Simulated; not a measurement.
# Relaxation around Pt on the Ge site in Ge₃N₄

Pt on the Ge site in Ge₃N₄, a crystal with space group P6₃/m: neutral, in a supercell of 56 atoms whose total spin moment was set to 2 μB. The atoms were relaxed with PBEsol.

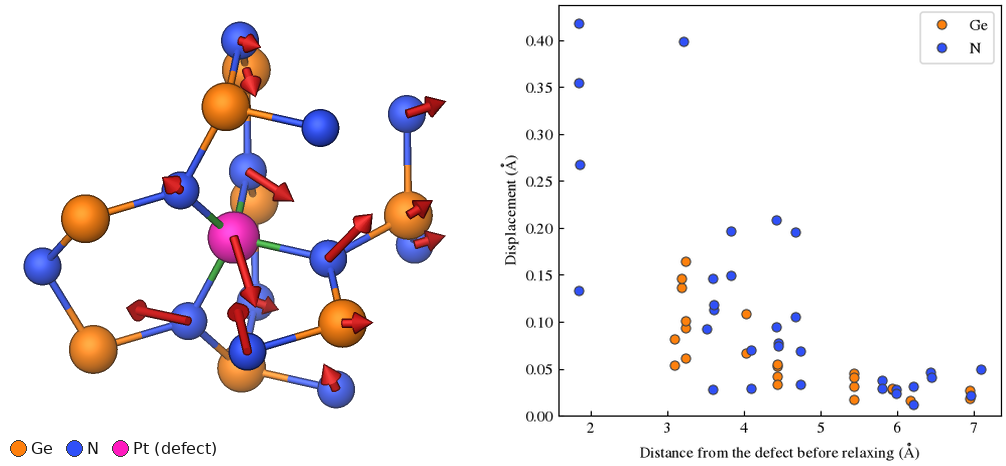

Left: the surroundings of the defect before relaxing, with arrows 4 times as long as the displacements. Right: how far each other atom moves.

The nearest neighbours of the Pt atom are four N. Their distance from it grows from 1.84 to 2.01 Å on average. They don't all do so alike: afterwards they lie between 1.91 and 2.09 Å away. Most of their motion is sideways. Pt itself leaves the site's centre by 0.37 Å. The largest displacement of another atom is 0.42 Å; beyond 4.0 Å, half the shortest distance between a defect and its periodic image, no atom moves by more than 0.21 Å.

Cost of the run (relaxation of atoms, PBEsol, spin-polarised, Ge23PtN32, 56 atoms, k-mesh 1×1×1, cutoff 420 eV): 3.6 min of wall time on 4 threads of Intel Xeon Platinum 8259CL at 2.50GHz (Skylake/Cascade Lake), shared host.
